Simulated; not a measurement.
**No²⁺: atomic calculation**

- system: the nobelium ion No²⁺ in the configuration [Rn] 5f13 7s1 (5f5/2: 6, 5f7/2: 7).
- method: Dirac Kohn-Sham, PBE, spin-unpolarised, spherical densities, finite nucleus (the in-house radial solver)

The input:
```
Z 102
configuration [Rn] 5f6 5f7 7s1
relativity Dirac
functional pbe,pbe
spin unpolarised
j_filling energy
nucleus finite rms 5.8989 fm
c 137.035999084
```

Energies in input and log are in hartree, lengths in bohr (the nuclear radius in fm).

Hardware: 1 CPU thread, shared host.

The program's output:
```
1s1/2   1   2.0000       -5493.64283934
2s1/2   1   2.0000       -1069.31674508
2p1/2   1   2.0000       -1036.75648254
2p3/2   1   4.0000        -798.40137378
3s1/2   1   2.0000        -278.95714967
3p1/2   1   2.0000        -263.61463612
3p3/2   1   4.0000        -207.23383740
3d3/2   1   4.0000        -183.12342101
3d5/2   1   6.0000        -172.46502477
4s1/2   1   2.0000         -75.61951637
4p1/2   1   2.0000         -68.39502015
4p3/2   1   4.0000         -52.95402745
4d3/2   1   4.0000         -41.57787061
4d5/2   1   6.0000         -38.86948764
4f5/2   1   6.0000         -23.87926852
4f7/2   1   8.0000         -23.11798694
5s1/2   1   2.0000         -18.07208634
5p1/2   1   2.0000         -15.04056411
5p3/2   1   4.0000         -10.97320718
5d3/2   1   4.0000          -6.53984763
5d5/2   1   6.0000          -5.94177743
5f5/2   1   6.0000          -1.04765357
5f7/2   1   7.0000          -0.95745636
6s1/2   1   2.0000          -3.09609787
6p1/2   1   2.0000          -2.17332006
6p3/2   1   4.0000          -1.53019433
7s1/2   1   1.0000          -0.66087913
Etot -36758.776594438095
Ekin 48010.01706394667
Encl -97620.82481654413
Eh 13434.54838693244
Exc -582.5172287730702
err 4.0373228491123545e-09
it 15
```

Orbitals:

| orbital | occupation | energy (eV) | ⟨r⟩ (bohr) | outer maximum (bohr) |
| --- | --- | --- | --- | --- |
| 1s | 2 | −149489.6 | 0.01162 | 0.00664 |
| 2s | 2 | −29097.6 | 0.04784 | 0.0411 |
| 2p1/2 | 2 | −28211.6 | 0.03804 | 0.0283 |
| 2p3/2 | 4 | −21725.6 | 0.04974 | 0.0386 |
| 3s | 2 | −7590.8 | 0.1253 | 0.117 |
| 3p1/2 | 2 | −7173.3 | 0.1169 | 0.107 |
| 3p3/2 | 4 | −5639.1 | 0.1377 | 0.128 |
| 3d3/2 | 4 | −4983.0 | 0.1180 | 0.0973 |
| 3d5/2 | 6 | −4693.0 | 0.1240 | 0.102 |
| 4s | 2 | −2057.7 | 0.2700 | 0.259 |
| 4p1/2 | 2 | −1861.1 | 0.2666 | 0.254 |
| 4p3/2 | 4 | −1441.0 | 0.3060 | 0.292 |
| 4d3/2 | 4 | −1131.4 | 0.2991 | 0.278 |
| 4d5/2 | 6 | −1057.7 | 0.3103 | 0.289 |
| 4f5/2 | 6 | −649.788 | 0.2921 | 0.240 |
| 4f7/2 | 8 | −629.072 | 0.2974 | 0.244 |
| 5s | 2 | −491.767 | 0.5463 | 0.525 |
| 5p1/2 | 2 | −409.275 | 0.5611 | 0.534 |
| 5p3/2 | 4 | −298.596 | 0.6434 | 0.609 |
| 5d3/2 | 4 | −177.958 | 0.6997 | 0.642 |
| 5d5/2 | 6 | −161.684 | 0.7275 | 0.665 |
| 6s | 2 | −84.249 | 1.198 | 1.10 |
| 6p1/2 | 2 | −59.139 | 1.324 | 1.18 |
| 6p3/2 | 4 | −41.639 | 1.592 | 1.40 |
| 5f5/2 | 6 | −28.508 | 0.9978 | 0.774 |
| 5f7/2 | 7 | −26.054 | 1.031 | 0.790 |
| 7s | 1 | −17.983 | 3.035 | 2.71 |

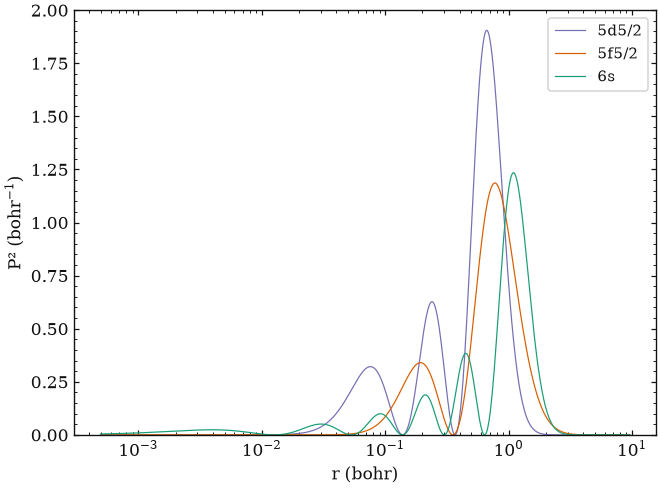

Fig. 1: The radial probability densities P² (large components) of 5d5/2, 5f5/2 and 6s. 5d5/2: outer maximum at 0.665 bohr, ⟨r⟩ = 0.727 bohr, 2 nodes, eigenvalue −161.7 eV; 5f5/2: outer maximum at 0.774 bohr, ⟨r⟩ = 0.998 bohr, 1 node, eigenvalue −28.5 eV; 6s: outer maximum at 1.10 bohr, ⟨r⟩ = 1.20 bohr, 5 nodes, eigenvalue −84.2 eV.

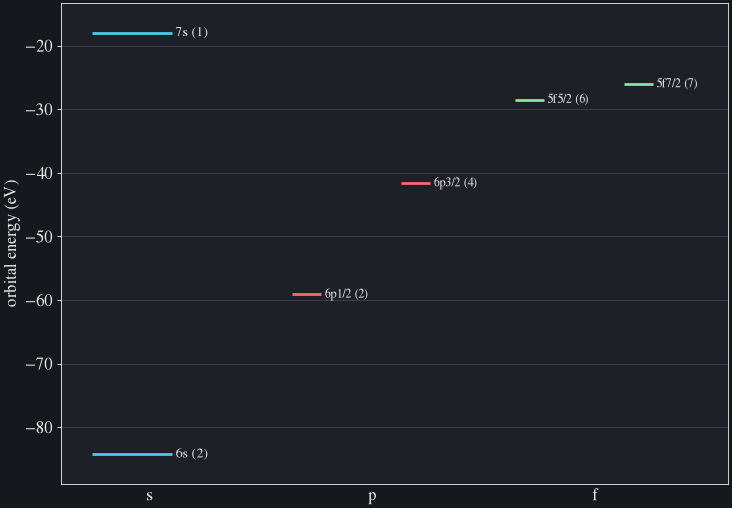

Fig. 2: The outer levels are drawn by angular momentum (occupations in brackets, the lower j at the left of each column). The highest occupied level is 7s at −18.0 eV. From the top down the occupied levels run 7s (−18.0 eV), 5f7/2 (−26.1 eV), 5f5/2 (−28.5 eV), 6p3/2 (−41.6 eV), 6p1/2 (−59.1 eV), 6s (−84.2 eV). Spin-orbit splittings: 5f 2.45 eV, 6p 17.5 eV.

Results in brief:

| quantity | value |
| --- | --- |
| outcome | converged |
| total energy | −36758.7766 hartree |
| kinetic energy | 48010.0171 hartree |
| electron–nucleus energy | −97620.8248 hartree |
| Hartree energy | 13434.5484 hartree |
| exchange–correlation energy | −582.517229 hartree |
| radius at density 0.001 e/bohr³ | 4.06 bohr |
| SCF iterations | 15 |

Time and hardware: the run behind this needed 0.27 s of wall time on one thread (processor not recorded).
